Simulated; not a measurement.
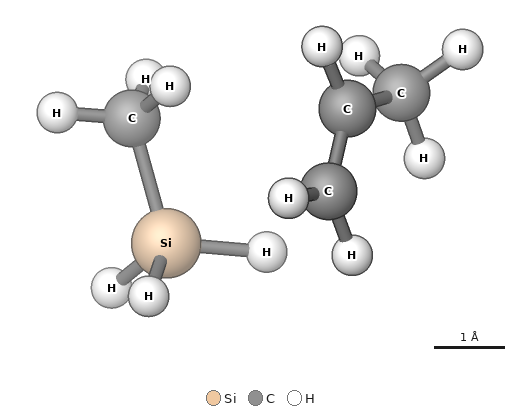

**Figure 1.** The structure as given in the input (ball-and-stick view, seen at a tilt).

# Nudged elastic band of C4H12Si

System: C4H12Si.
Method: RKS PBE0-D4/def2-SVP.

Figures and captions count atoms from 1; the log counts them from 0 in places.

### The input
```yaml
crystal:
  periodic: [false, false, false]
  atoms:
    - {symbol: Si, position_ang: [-0.526117, -0.533844, 2.040526]}
    - {symbol: C, position_ang: [0.886927, 0.675400, 1.846580]}
    - {symbol: H, position_ang: [-0.078051, -1.927998, 1.780164]}
    - {symbol: H, position_ang: [-1.067105, -0.476445, 3.427348]}
    - {symbol: H, position_ang: [-1.639219, -0.213870, 1.106709]}
    - {symbol: C, position_ang: [0.204963, -1.366305, -1.555546]}
    - {symbol: C, position_ang: [0.411514, -0.082826, -1.816697]}
    - {symbol: C, position_ang: [-0.641906, 0.969772, -1.827212]}
    - {symbol: H, position_ang: [1.682199, 0.456722, 2.562653]}
    - {symbol: H, position_ang: [0.548807, 1.699716, 2.018319]}
    - {symbol: H, position_ang: [1.304364, 0.611284, 0.839939]}
    - {symbol: H, position_ang: [-0.786614, -1.744229, -1.326207]}
    - {symbol: H, position_ang: [1.016125, -2.084955, -1.561359]}
    - {symbol: H, position_ang: [1.424161, 0.248268, -2.041607]}
    - {symbol: H, position_ang: [-0.422970, 1.751301, -1.091986]}
    - {symbol: H, position_ang: [-0.692359, 1.464018, -2.802455]}
    - {symbol: H, position_ang: [-1.624717, 0.553890, -1.599270]}
basis:
  gaussian: {orbitals: def2-SVP}
hamiltonian: {xc: pbe0, dispersion: d4}
neb:
  images: 5
  climbing: true
  max_iterations: 40
  initial_path: idpp
  final_atoms:
    - {symbol: Si, position_ang: [-1.127104, -1.242575, 1.206181]}
    - {symbol: C, position_ang: [1.413623, 0.875191, 0.406198]}
    - {symbol: H, position_ang: [-0.495193, -0.756847, 2.463046]}
    - {symbol: H, position_ang: [-1.506737, -2.667899, 1.406840]}
    - {symbol: H, position_ang: [-2.376933, -0.463276, 0.992247]}
    - {symbol: C, position_ang: [0.040765, -1.143228, -0.267510]}
    - {symbol: C, position_ang: [0.573819, 0.231435, -0.687347]}
    - {symbol: C, position_ang: [-0.542905, 1.162664, -1.136010]}
    - {symbol: H, position_ang: [2.223543, 0.215680, 0.728949]}
    - {symbol: H, position_ang: [0.807410, 1.109506, 1.286348]}
    - {symbol: H, position_ang: [1.859953, 1.809297, 0.055986]}
    - {symbol: H, position_ang: [-0.485363, -1.606872, -1.110847]}
    - {symbol: H, position_ang: [0.881485, -1.810011, -0.040251]}
    - {symbol: H, position_ang: [1.230683, 0.067036, -1.551435]}
    - {symbol: H, position_ang: [-0.136769, 2.102652, -1.517965]}
    - {symbol: H, position_ang: [-1.146427, 0.710758, -1.927603]}
    - {symbol: H, position_ang: [-1.213851, 1.406389, -0.306928]}
```

Launched with:
```bash
dft run in.yaml --threads 8 --pin off --events-out ev --progress --plain --max-ram 19148MiB
```

### Log
```
Functional definition: PBE0
  name "PBE0"
  cite "Adamo & Barone, J. Chem. Phys. 110, 6158 (1999) doi:10.1063/1.478522"
  cite "Perdew, Burke & Ernzerhof, Phys. Rev. Lett. 77, 3865 (1996) doi:10.1103/PhysRevLett.77.3865"
  parent pbe
  parameter a = 0.25
  parameter kappa = 0.804
  parameter beta = 0.06672455060314922
  exchange = (1 - a)*pbe_x(kappa = kappa, mu = beta*pi^2/3) + a*exact_x
  correlation = pbe_c(beta = beta)
1497 factors; integrals over basis functions are off by at most 4.4e-4 eV
mean field evaluation 1: about -12197.6092 eV, gradient 5.9e1 eV
mean field evaluation 2: about -12196.2476 eV, gradient 6.1e1 eV
mean field evaluation 4: about -12206.2728 eV, gradient 2.7e0 eV
mean field evaluation 8: about -12206.3144 eV, gradient 1.7e-1 eV
mean field evaluation 16: about -12206.3144 eV, gradient 6.5e-5 eV
mean field -12206.31443256 eV, -448.5737816595 hartree, gradient 6.5e-5 eV, S^2 0.000000; 0 other end points of the search recorded, 0 dependent functions left out
the calculation of the forces begins
reference -12206.31446529 eV, -448.5737828622 hartree; 25, 25 occupied and 109, 109 virtual orbitals, 1497 factors
1497 factors; integrals over basis functions are off by at most 6.7e-4 eV
mean field -12207.33186340 eV, -448.6111715531 hartree, gradient 4.0e-5 eV, S^2 0.000000; 0 other end points of the search recorded, 0 dependent functions left out
[... from here on the field's lines of each further geometry are left out, up to the last ...]
WARN: NEB end point (image 0): max|allowed force component| = 3.533e-1 eV/Å (the criterion of neb.relax_end_points is 1.000e-2). That is over neb.f_tol: it is no minimum, so the barrier can be far off. Relax it first
WARN: NEB end point (image 6): max|allowed force component| = 2.389e-1 eV/Å (the criterion of neb.relax_end_points is 1.000e-2). That is over neb.f_tol: it is no minimum, so the barrier can be far off. Relax it first
NEB iter   1: max|band force component| = 3.232e0 eV/Å  barrier→ = 6.4935 eV  barrier← = 7.5574 eV  Δτ_max = 0.2000 Å  (179 SCF iters)
NEB iter   2: max|band force component| = 2.708e0 eV/Å  barrier→ = 5.2485 eV  barrier← = 6.3123 eV  Δτ_max = 0.2000 Å  (143 SCF iters)
NEB iter   3: max|band force component| = 1.747e0 eV/Å  barrier→ = 4.4218 eV  barrier← = 5.4857 eV  Δτ_max = 0.2000 Å  (141 SCF iters)
NEB iter   4: max|band force component| = 1.663e0 eV/Å  barrier→ = 3.5078 eV  barrier← = 4.5717 eV  Δτ_max = 0.2000 Å  (136 SCF iters)
NEB iter   5: max|band force component| = 1.916e0 eV/Å  barrier→ = 3.0513 eV  barrier← = 4.1152 eV  Δτ_max = 0.1001 Å  (128 SCF iters)
NEB iter   6: max|band force component| = 9.741e-1 eV/Å  barrier→ = 2.6369 eV  barrier← = 3.7007 eV  Δτ_max = 0.0998 Å  (130 SCF iters)
NEB iter   7: max|band force component| = 5.116e-1 eV/Å  barrier→ = 2.3478 eV  barrier← = 3.4117 eV  Δτ_max = 0.2000 Å  (127 SCF iters)
NEB iter   8: max|band force component| = 1.785e0 eV/Å  barrier→ = 2.0956 eV  barrier← = 3.1595 eV  Δτ_max = 0.0998 Å  (130 SCF iters)
NEB iter   9: max|band force component| = 9.755e-1 eV/Å  barrier→ = 2.1049 eV  barrier← = 3.1688 eV  CI = image 3  Δτ_max = 0.2000 Å  (129 SCF iters)
NEB iter  10: max|band force component| = 1.235e0 eV/Å  barrier→ = 2.7195 eV  barrier← = 3.7834 eV  CI = image 3  Δτ_max = 0.2000 Å  (131 SCF iters)
NEB iter  11: max|band force component| = 8.726e-1 eV/Å  barrier→ = 2.9880 eV  barrier← = 4.0519 eV  CI = image 3  Δτ_max = 0.1992 Å  (132 SCF iters)
NEB iter  12: max|band force component| = 9.773e-1 eV/Å  barrier→ = 3.0779 eV  barrier← = 4.1418 eV  CI = image 3  Δτ_max = 0.1942 Å  (129 SCF iters)
NEB iter  13: max|band force component| = 6.966e-1 eV/Å  barrier→ = 2.9406 eV  barrier← = 4.0045 eV  CI = image 3  Δτ_max = 0.1982 Å  (130 SCF iters)
NEB iter  14: max|band force component| = 8.282e-1 eV/Å  barrier→ = 2.8323 eV  barrier← = 3.8962 eV  CI = image 3  Δτ_max = 0.1985 Å  (130 SCF iters)
NEB iter  15: max|band force component| = 3.584e-1 eV/Å  barrier→ = 2.7648 eV  barrier← = 3.8287 eV  CI = image 3  Δτ_max = 0.1023 Å  (127 SCF iters)
NEB iter  16: max|band force component| = 1.746e-1 eV/Å  barrier→ = 2.7484 eV  barrier← = 3.8123 eV  CI = image 3  Δτ_max = 0.0729 Å  (123 SCF iters)
NEB iter  17: max|band force component| = 1.646e-1 eV/Å  barrier→ = 2.7458 eV  barrier← = 3.8096 eV  CI = image 3  Δτ_max = 0.0366 Å  (124 SCF iters)
NEB iter  18: max|band force component| = 9.390e-2 eV/Å  barrier→ = 2.7422 eV  barrier← = 3.8061 eV  CI = image 3  Δτ_max = 0.0218 Å  (115 SCF iters)
the calculation of the forces begins
reference -12203.57107741 eV, -448.4729652172 hartree; 25, 25 occupied and 109, 109 virtual orbitals, 1497 factors
these checks for a lower state are left out or cut short: stability, starts, cluster_reference, orbital_swaps, neighbouring_geometries, increment
1497 factors; integrals over basis functions are off by at most 8.8e-4 eV
mean field -12203.59400672 eV, -448.4738078539 hartree, gradient 1.7e-6 eV, S^2 0.000000; 0 other end points of the search recorded, 0 dependent functions left out
the calculation of the forces begins
reference -12203.59403785 eV, -448.4738089978 hartree; 25, 25 occupied and 109, 109 virtual orbitals, 1497 factors
NEB iter  19: max|band force component| = 3.600e-2 eV/Å  barrier→ = 2.7418 eV  barrier← = 3.8057 eV  CI = image 3  CI's point: of a kind that is not told: the force calls were inconclusive, a negative curvature could not be distinguished from the path's own, the only one lies far off the path, or fixed occupations may fill a level only in part  Δτ_max = 0.0000 Å  (1073 SCF iters)
```

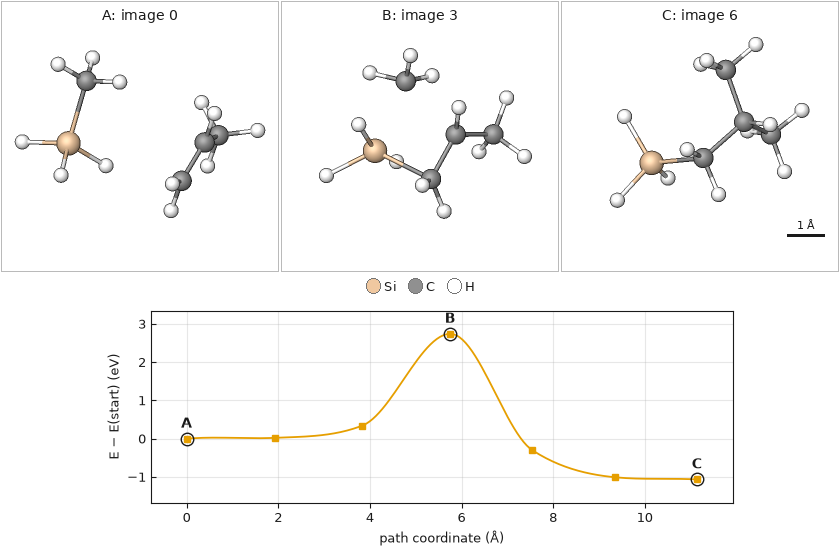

**Figure 2.** Images of the last band (counted from 0; ball-and-stick, seen at a tilt) above the energy along the path; the line is a cubic interpolation that uses the forces. The highest image is number 3, 2.742 eV above the start and 3.806 eV above the end (the climbing image); the end lies 1.064 eV below the start. The path is 11.14 Å long. The band converged in 19 iterations. The end points carry forces over 0.1 eV/Å, so they aren't fully relaxed minima and the barriers are approximate.

```
Total energy: -12203.84038332 eV, -448.4828620271 hartree
Atom 0 at    -0.494195    -0.788191     1.262707 Å, force     0.023899     0.024055     0.005707 eV/Å
Atom 1 at     0.841696     0.866534     1.066420 Å, force     0.009139    -0.030022    -0.010895 eV/Å
Atom 2 at     0.819101    -1.503099     1.555218 Å, force    -0.002992     0.006944     0.005898 eV/Å
Atom 3 at    -1.272875    -1.441400     2.405058 Å, force    -0.014551     0.005352    -0.003338 eV/Å
Atom 4 at    -1.535415     0.296387     0.975483 Å, force    -0.013639    -0.022366     0.014224 eV/Å
Atom 5 at    -0.461645    -1.366024    -0.613591 Å, force     0.009095     0.003270    -0.009863 eV/Å
Atom 6 at     0.363597    -0.208914    -0.852657 Å, force     0.014949     0.034185    -0.006579 eV/Å
Atom 7 at    -0.219958     0.962426    -1.558364 Å, force     0.023884    -0.029392    -0.019967 eV/Å
Atom 8 at     1.913503     0.680284     0.920805 Å, force     0.018652     0.015043     0.013730 eV/Å
Atom 9 at     0.700655     0.976151     2.159058 Å, force     0.004889    -0.000907     0.014165 eV/Å
Atom 10 at     0.514430     1.817006     0.628396 Å, force    -0.007841    -0.005105    -0.005589 eV/Å
Atom 11 at    -1.466404    -1.331977    -1.048983 Å, force    -0.004404    -0.004872    -0.006457 eV/Å
Atom 12 at     0.028549    -2.340095    -0.699386 Å, force    -0.011499    -0.004921    -0.003052 eV/Å
Atom 13 at     1.442034    -0.369388    -0.940033 Å, force    -0.023802    -0.003559     0.011889 eV/Å
Atom 14 at     0.451431     1.831639    -1.578374 Å, force    -0.005987    -0.000693    -0.002454 eV/Å
Atom 15 at    -0.448910     0.674349    -2.599026 Å, force    -0.010625     0.010918    -0.001730 eV/Å
Atom 16 at    -1.175593     1.244211    -1.082831 Å, force    -0.009169     0.002070     0.004310 eV/Å
Dipole moment:     0.212487     0.214291    -0.541907 e Å
```

### The last band as extended XYZ (Å, eV, eV/Å)
```
17
Properties=species:S:1:pos:R:3:forces:R:3 image=0 energy=-12206.58214
Si   -0.5261   -0.5338    2.0405   -0.0041  -0.0072  -0.0156
C     0.8869    0.6754    1.8466   -0.1018  -0.0857   0.0167
H    -0.0781   -1.9280    1.7802    0.0420  -0.1431  -0.0242
H    -1.0671   -0.4764    3.4273   -0.0546   0.0033   0.1350
H    -1.6392   -0.2139    1.1067   -0.1152   0.0309  -0.0922
C     0.2050   -1.3663   -1.5555   -0.0102  -0.2164   0.0523
C     0.4115   -0.0828   -1.8167   -0.1583   0.3533  -0.0208
C    -0.6419    0.9698   -1.8272    0.1552  -0.1225  -0.0035
H     1.6822    0.4567    2.5627    0.2145  -0.0577   0.1895
H     0.5488    1.6997    2.0183   -0.0909   0.2747   0.0446
H     1.3044    0.6113    0.8399    0.1116  -0.0182  -0.2740
H    -0.7866   -1.7442   -1.3262   -0.3078  -0.1255   0.0695
H     1.0161   -2.0850   -1.5614    0.2587  -0.2326  -0.0007
H     1.4242    0.2483   -2.0416    0.3072   0.0985  -0.0700
H    -0.4230    1.7513   -1.0920    0.0475   0.2026   0.1820
H    -0.6924    1.4640   -2.8025   -0.0224   0.1383  -0.2472
H    -1.6247    0.5539   -1.5993   -0.2714  -0.0926   0.0587
17
Properties=species:S:1:pos:R:3:forces:R:3 image=1 energy=-12206.55961
Si   -0.3670   -0.6770    2.0312    0.0055   0.0093   0.0131
C     0.7167    0.8424    1.7893   -0.0147  -0.0024   0.0022
H     0.2986   -1.9161    1.5290   -0.0072  -0.0056   0.0072
H    -0.6513   -0.8773    3.4881    0.0089   0.0053   0.0163
H    -1.6800   -0.5140    1.3330   -0.0029  -0.0006   0.0166
C    -0.1427   -1.3968   -1.4068    0.0224  -0.0089  -0.0022
C     0.3892   -0.2094   -1.7032   -0.0214   0.0041  -0.0127
C    -0.3822    1.0494   -1.9277    0.0050  -0.0115  -0.0155
H     1.7641    0.6240    2.0446    0.0101  -0.0045   0.0355
H     0.3742    1.6693    2.4298   -0.0134   0.0059  -0.0090
H     0.6844    1.1799    0.7440    0.0236  -0.0195   0.0000
H    -1.2234   -1.5287   -1.2911   -0.0032   0.0072   0.0008
H     0.4818   -2.2826   -1.2655   -0.0036   0.0023  -0.0133
H     1.4796   -0.1372   -1.8066    0.0038   0.0034  -0.0204
H     0.0422    1.8922   -1.3576   -0.0115  -0.0013   0.0071
H    -0.3462    1.3459   -2.9896    0.0061   0.0197  -0.0070
H    -1.4381    0.9359   -1.6410   -0.0074  -0.0029  -0.0188
17
Properties=species:S:1:pos:R:3:forces:R:3 image=2 energy=-12206.23883
Si   -0.3901   -0.5962    1.7004    0.0257   0.0760   0.1401
C     0.7311    0.9191    1.5197   -0.0125  -0.0042   0.1490
H     0.4071   -1.8206    1.4091   -0.1640  -0.1169  -0.0259
H    -0.8996   -0.8246    3.0868    0.0943   0.2414   0.2521
H    -1.6321   -0.3871    0.9008   -0.0348  -0.1875  -0.0172
C    -0.2563   -1.4571   -1.1797    0.0441  -0.0379  -0.1839
C     0.3948   -0.3035   -1.3429    0.0065  -0.0443  -0.1894
C    -0.2732    0.9842   -1.7112   -0.0064   0.0199  -0.0437
H     1.7138    0.6570    1.0989   -0.0647  -0.0381   0.0546
H     0.8958    1.3601    2.5102    0.0806   0.1317   0.1082
H     0.2844    1.6897    0.8746   -0.0314  -0.0379   0.0820
H    -1.3461   -1.5111   -1.2679    0.0173  -0.0409  -0.0763
H     0.2623   -2.3829   -0.9250    0.0322  -0.0213  -0.0670
H     1.4833   -0.2933   -1.2108    0.0024  -0.0014  -0.0997
H     0.3697    1.8567   -1.5315    0.0110  -0.0001   0.0067
H    -0.5330    0.9823   -2.7811   -0.0073   0.0828  -0.0635
H    -1.2120    1.1273   -1.1504    0.0069  -0.0215  -0.0261
17
Properties=species:S:1:pos:R:3:forces:R:3 image=3 energy=-12203.84035
Si   -0.4942   -0.7882    1.2627    0.0239   0.0241   0.0057
C     0.8417    0.8665    1.0664    0.0091  -0.0300  -0.0109
H     0.8191   -1.5031    1.5552   -0.0030   0.0069   0.0059
H    -1.2729   -1.4414    2.4051   -0.0146   0.0054  -0.0033
H    -1.5354    0.2964    0.9755   -0.0136  -0.0224   0.0142
C    -0.4616   -1.3660   -0.6136    0.0091   0.0033  -0.0099
C     0.3636   -0.2089   -0.8527    0.0149   0.0342  -0.0066
C    -0.2200    0.9624   -1.5584    0.0239  -0.0294  -0.0200
H     1.9135    0.6803    0.9208    0.0187   0.0150   0.0137
H     0.7007    0.9762    2.1591    0.0049  -0.0009   0.0142
H     0.5144    1.8170    0.6284   -0.0078  -0.0051  -0.0056
H    -1.4664   -1.3320   -1.0490   -0.0044  -0.0049  -0.0065
H     0.0285   -2.3401   -0.6994   -0.0115  -0.0049  -0.0031
H     1.4420   -0.3694   -0.9400   -0.0238  -0.0036   0.0119
H     0.4514    1.8316   -1.5784   -0.0060  -0.0007  -0.0025
H    -0.4489    0.6743   -2.5990   -0.0106   0.0109  -0.0017
H    -1.1756    1.2442   -1.0828   -0.0092   0.0021   0.0043
17
Properties=species:S:1:pos:R:3:forces:R:3 image=4 energy=-12206.88455
Si   -0.8451   -1.0838    1.4687   -0.1856  -0.1874   0.1234
C     1.0875    0.8208    0.5921    0.0996   0.0262  -0.2758
H     0.4712   -1.3584    2.1213   -0.1580   0.1212   0.3421
H    -1.8091   -2.0105    2.1050   -0.2871  -0.3717  -0.1814
H    -1.4185    0.2866    1.6493    0.0401  -0.0617   0.3724
C    -0.4665   -1.1736   -0.3587    0.0505   0.0795   0.1410
C     0.4958    0.0299   -0.6358    0.0966   0.1590   0.1399
C    -0.1835    1.0310   -1.5632    0.0019   0.0263   0.0000
H     2.1540    0.5993    0.7284    0.1107   0.0320  -0.0927
H     0.6530    0.6862    1.5935   -0.0876  -0.1345  -0.3294
H     0.9773    1.8995    0.4155    0.1890   0.0682  -0.1231
H    -1.3898   -1.0940   -0.9596    0.1092   0.0745   0.0369
H    -0.0166   -2.1451   -0.6239    0.0747   0.1090   0.0533
H     1.3733   -0.3841   -1.1551   -0.0138   0.0420  -0.1123
H     0.4785    1.8904   -1.7457   -0.0389   0.0494  -0.0985
H    -0.4546    0.5946   -2.5369   -0.0003  -0.0802   0.0263
H    -1.1070    1.4112   -1.0950   -0.0010   0.0482  -0.0221
17
Properties=species:S:1:pos:R:3:forces:R:3 image=5 energy=-12207.58878
Si   -1.0566   -1.0478    1.4516   -0.0130   0.0012  -0.0001
C     1.3451    0.7036    0.4433    0.0176  -0.0030  -0.0143
H     0.0072   -1.2565    2.4823   -0.0319   0.0141   0.0323
H    -2.0667   -2.1385    1.6156   -0.0127  -0.0148  -0.0365
H    -1.7321    0.2579    1.7328   -0.0269  -0.0056   0.0055
C    -0.3105   -1.1119   -0.2854    0.0187   0.0018   0.0072
C     0.5524    0.0950   -0.7118    0.0030   0.0051  -0.0054
C    -0.2916    1.1554   -1.4104   -0.0135   0.0086   0.0106
H     2.0777   -0.0023    0.8630   -0.0089  -0.0386   0.0103
H     0.6835    1.0215    1.2674   -0.0007   0.0333  -0.0281
H     1.8905    1.6011    0.1151    0.0668  -0.0182  -0.0271
H    -1.1325   -1.2595   -1.0070    0.0264  -0.0222  -0.0026
H     0.2776   -2.0457   -0.3199    0.0345   0.0069   0.0291
H     1.2854   -0.2722   -1.4522   -0.0054   0.0137  -0.0235
H     0.3285    2.0131   -1.7152   -0.0210   0.0093  -0.0008
H    -0.7683    0.7493   -2.3163   -0.0281   0.0053   0.0173
H    -1.0897    1.5375   -0.7527   -0.0049   0.0032   0.0260
17
Properties=species:S:1:pos:R:3:forces:R:3 image=6 energy=-12207.64602
Si   -1.3491   -1.1198    1.0932   -0.0239  -0.0102   0.0184
C     1.4733    0.6946    0.5256   -0.0851  -0.0787  -0.1803
H    -0.7573   -0.7331    2.4029    0.0542   0.0333   0.1302
H    -1.9066   -2.4931    1.2314   -0.0550  -0.1320   0.0164
H    -2.4803   -0.1944    0.8119   -0.1131   0.0858  -0.0245
C    -0.0741   -1.1355   -0.2923    0.0368   0.1954   0.0258
C     0.6452    0.1730   -0.6396   -0.1408   0.0505   0.1677
C    -0.3194    1.2373   -1.1420    0.1492  -0.1507   0.0379
H     2.1749   -0.0615    0.8877    0.1887  -0.1859   0.1015
H     0.8366    0.9847    1.3668   -0.1527   0.0842   0.2257
H     2.0501    1.5748    0.2308    0.1566   0.2292  -0.0602
H    -0.5885   -1.5196   -1.1816   -0.1275  -0.1117  -0.2104
H     0.6641   -1.9009   -0.0234    0.1685  -0.2018   0.0625
H     1.3391   -0.0539   -1.4595    0.1633  -0.0600  -0.1952
H     0.2206    2.1286   -1.4712    0.1248   0.2389  -0.0898
H    -0.9128    0.8732   -1.9848   -0.1582  -0.0808  -0.2215
H    -1.0154    1.5452   -0.3560   -0.1857   0.0946   0.1957
```

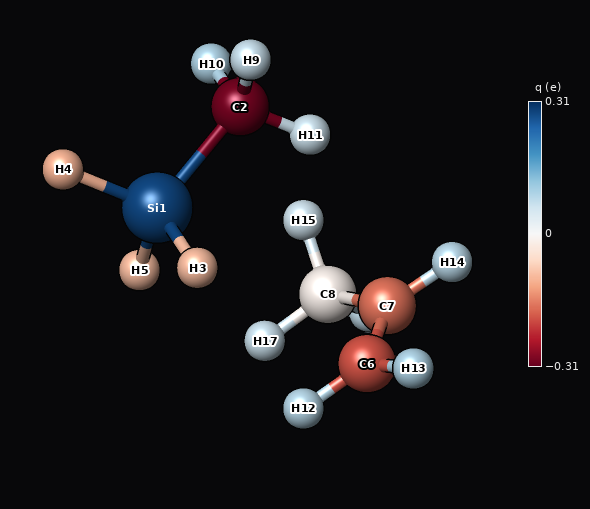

**Figure 3.** Mulliken charges, as the colour of each atom (ball-and-stick view, seen at a tilt; atoms are numbered from 1 in the order of the input). By element: Si +0.28, C −0.30 to −0.02 and H −0.10 to +0.09 e.

### Key numbers

```tsv
quantity	value
outcome	converged
highest image above the start	2.742 eV
highest image above the end	3.806 eV
dipole moment (one image of the band)	2.98 D
hardware	8 threads of Arm Neoverse V1, 23 GiB of memory available, shared host
wall time	2.9 min (CPU time 21 min)
peak memory	0.76 GiB
```
